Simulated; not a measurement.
# Bands by layer and vacuum level of trilayer T-SnSe2, part 4 of 4

Aim: the bands that angle-resolved photoemission would see on trilayer T-SnSe2, and the vacuum level. Spin–orbit coupling is left out of the bands unless a step names it.

DFT, PBEsol, plane-wave PAW, default files, scalar-relativistic.

So far, gap on the k-mesh (eV): step 2 (relaxing the atoms) 0.596; step 4 (field of 0.05 V/Å) 0.509; step 5 (field of 0.1 V/Å) 0.506; step 6 (field of 0.2 V/Å) 0.482; step 7 (field of 0.3 V/Å) 0.454.

### 8. Field of 0.4 V/Å

A field of 0.4 V/Å is put across the sheets, as a gate would, with the atoms held; the dipole correction keeps the images out.

File input.yaml:

```yaml
crystal:
  lattice:
    - [3.8110000001, 0.0, 0.0]
    - [-1.9055000001, 3.3004228139, 0.0]
    - [0.0, 0.0, 30.327728]
  atoms:
    - { symbol: Se, position: [0.3333333333, 0.6666666667, 0.7400538887] }
    - { symbol: Sn, position: [0.0, 0.0, 0.6880900811] }
    - { symbol: Se, position: [0.6666666667, 0.3333333333, 0.635964668] }
    - { symbol: Se, position: [0.3333333333, 0.6666666667, 0.5519914999] }
    - { symbol: Sn, position: [0.0, 0.0, 0.5] }
    - { symbol: Se, position: [0.6666666667, 0.3333333333, 0.4480085001] }
    - { symbol: Se, position: [0.3333333333, 0.6666666667, 0.364035332] }
    - { symbol: Sn, position: [0.0, 0.0, 0.3119099189] }
    - { symbol: Se, position: [0.6666666667, 0.3333333333, 0.2599461113] }
kpoints:
  mp_grid: { grid: [12, 12, 1] }
  band_path:
    path:
      - [0.3333333333333, 0.3333333333333, 0.0]
      - [0.0, 0.0, 0.0]
      - [0.5, 0.0, 0.0]
      - [0.3333333333333, 0.3333333333333, 0.0]
    npoints: 16
scf:
  occupations: { method: fermi_dirac, width: 0.02 }
  n_extra_bands: 13
hamiltonian:
  xc: pbesol
  pseudopotentials: { kind: paw }
output:
  forces: true
  write_potential: true
  volumetric_format: []
  fatbands: true
efield:
  axis: 3
  dipole_correction: true
  amplitude: 0.4
```

Started as:

```sh
$ dft run input.yaml --threads 4 --pin off --max-ram 11264MiB --backend cpu --events-out ev --progress --plain --runs-dir out
```

Numbers of over 12 decimals in the logs are rounded to 6 here.

What it wrote:

```text
[...]
Crystal: 9 atoms, lattice volume = 381.459 Å³
Basis set: ecut = 420 eV, 7481 PW (Γ), exchange–correlation on 54×54×432 points (8 copies of the dense FFT grid, shifted against one another)
Bands: 82, of which v1, the nominal top of the filled ones, is band 69 counted from 1 (68 counted from 0)
Symmetry: 6 space group operations
k-points: 19 of 144 (time reversal used)
[...]
SCF iter  10: F=-50397.630569 eV  HF=-50397.630569 eV  |F-HF|=3.89e-8  |Δ(HF+E_count)|=   1.29e-8  Δρ=3.01e-6  dr2=6.15e-8  ethr=7.25e-11  p=0.447 e·Å  D=2.12e-1 V/Å  ΔV_dip=-6.42 eV  dr2_dipole=4.26e-9  V_vac-E_F(+/−)=7.48/3.25 eV  ⟨swp⟩=18.8  Hψ=12719  notcnv=0
SCF 1 converged in 10 iterations: F = -50397.630569 eV  dr2 = 6.15e-8
  Residual-converged pass: ⟨swp⟩=1.0  Hψ=1634  notcnv=0  max |occ|·‖R‖ = 7.0e-9 eV (tolerance 1.0e-8 eV)  dr2=6.15e-8  dr2_onsite=6.87e-9  max |Δocc| = 1.2e-13
[...]
SCF converged after 10 iterations
Free energy (F): -50397.630569 eV
[...]
Internal energy: -50397.630568 eV  (E = F + TS)
E sigma→0 (E₀):  -50397.630568 eV
Entropy (-TS):   -0.000001 eV (-0.000 meV/atom)
Fermi energy:    2.980851 eV
Dipole field:    D = 0.211759 V/Å  (p = 0.446405 e·Å, saw-weighted, corrected)
Work function:   not extracted (applied field tilts the vacuum); planar V_es + V_field profile in the machine report
[...]
--- Forces (eV/Å), atoms counted from 1 ---
  atom   1  Se     0.00000000     0.00000000     0.03605802
  atom   2  Sn     0.00000000     0.00000000     0.17558719
  atom   3  Se    -0.00000000    -0.00000000    -0.03014319
  atom   4  Se     0.00000000     0.00000000    -0.00812768
  atom   5  Sn     0.00000000     0.00000000     0.06772613
  atom   6  Se    -0.00000000    -0.00000000    -0.05627261
  atom   7  Se     0.00000000     0.00000000    -0.05282203
  atom   8  Sn     0.00000000     0.00000000     0.00566250
  atom   9  Se    -0.00000000    -0.00000000    -0.13760507
  max |Σ_I F_I| component: 6.33e-5 eV/Å
--- Band table (eV; the first three rows and the last of 19) ---
  k-point 0: bands = [... 65 lower, 2.2972, 2.2972, 2.4920, 2.4920, 3.6594, 4.3886, 5.0104, 5.4032, ... 9 higher]
  k-point 1: bands = [... 65 lower, 2.1492, 2.3595, 2.5697, 2.5734, 4.2425, 4.6653, 4.9991, 5.7690, ... 9 higher]
  k-point 2: bands = [... 65 lower, 2.0890, 2.3679, 2.6096, 2.6766, 4.3145, 4.6835, 5.0239, 6.1077, ... 9 higher]
  k-point 18: bands = [... 65 lower, 1.5348, 1.5587, 2.2604, 2.3023, 3.4728, 4.2148, 4.9546, 7.0693, ... 9 higher]
```

It took 97 s on 4 threads of Intel Xeon at 2.50GHz (Skylake/Cascade Lake), shared host; peak memory 1.6 GiB; 6.3 min of CPU time.

This step gave:

```yaml
free_energy: -50397.6306 eV
fermi_energy: 2.981 eV
gap_on_the_k_mesh: 0.4250 eV
gap_on_the_path: 0.4039 eV
least_direct_gap_on_the_path: 0.8152 eV
valence_top_on_path: 0.0211 eV
dipole_of_the_cell_along_the_normal: 0.447 e*A
```

The electronic bands at the labelled points (eV, zero at the valence-band maximum; v1 is the highest filled band, c1 the lowest empty one):

| point | v4 | v3 | v2 | v1 | c1 | c2 | c3 | c4 |
| --- | --- | --- | --- | --- | --- | --- | --- | --- |
| K | -1.23 | -1.20 | -0.50 | -0.46 | 0.71 | 1.45 | 2.19 | 4.31 |
| Γ | -0.46 | -0.46 | -0.27 | -0.27 | 0.90 | 1.63 | 2.25 | 2.64 |
| M | -1.13 | -0.98 | -0.73 | -0.39 | 0.42 | 0.60 | 1.04 | 3.43 |
| K | -1.23 | -1.20 | -0.50 | -0.46 | 0.71 | 1.45 | 2.19 | 4.31 |

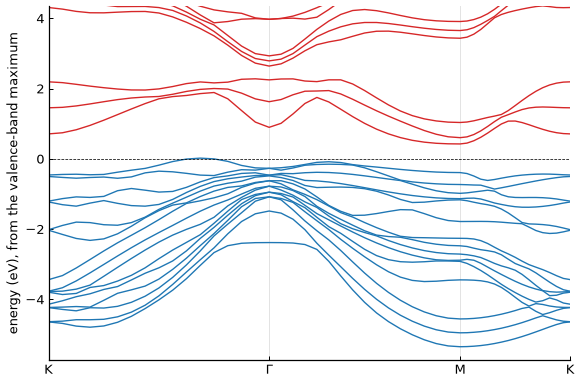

Electronic bands along the path; lines of filled and empty bands in two colours.

Side by side:

| quantity | this run | base run | difference |
| --- | --- | --- | --- |
| gap on the path (eV) | 0.4039 | 0.477 | -0.0731 |
| gap on the k-mesh (eV) | 0.42498 | 0.51005 | -0.0851 |

The two runs differ clearly in the gap on the k-mesh: 0.425 eV against 0.510 eV.

### 9. What came out

```json
{
 "ionisation potential": "5.70 eV",
 "electron affinity (Kohn–Sham)": "5.22 eV"
}
```

What this shows: The valence top of trilayer T-SnSe2 lies 5.70 eV below the vacuum and the lowest empty level 5.22 eV. The gap on the path is indirect, from a point between K and Γ to a point between Γ and M. At 21.2 eV the valence spectrum has its highest listed peaks within 10.6 eV at 0.7 eV (Se 4p) and 2.8 eV (Se 4p). At 1486.7 eV the valence spectrum has its highest listed peaks within 13 eV at 0.7 eV (Se 4p), 2.8 eV (Se 4p), 7.3 eV (mixed, Sn 5s leading) and 12.1 eV (Se 4s), and the deeper Sn 4d line at 21.3 eV is higher still (without the spin–orbit splitting that a measurement shows). The shell named is the one with most of the intensity, cross sections included, not always the one with most states there. In the main run, from 1486.7 eV towards hard X-rays the Se 4s share grows by 16 points, as its cross section falls more slowly with photon energy than those of the shells it gains on. With a field of 0.4 V/Å along the normal, the gap on the path moves from 0.48 to 0.40 eV. The in-plane lattice is the parent's, not this functional's own, and band edges are sensitive to such strain. Where the k-mesh misses a band edge that the path finds, ionisation potential and affinity are moved to the path's edges (step: bands). Semilocal functionals put filled localised shells such as Sn 4d too near the top of the filled states. Spin–orbit coupling is left out, which matters for the heavy atoms here. The affinity uses the Kohn–Sham gap, which is too small, so the true affinity is lower and the true ionisation potential usually higher.

[Logs are printed without paths, hosts, clocks, repeated set-up lines and the standing remarks that a program may print on its own settings, such as how far it seeks lower states.]

[Hosts, paths, dates, database ids (printed as entryN), source tags and the programs' standing remarks are cut or masked in the printed files.]

[Maps of the electrostatic potential energy from the program leave out the sawtooth potential of an applied field or a dipole correction, so their vacuum need not be flat; work functions include it.]
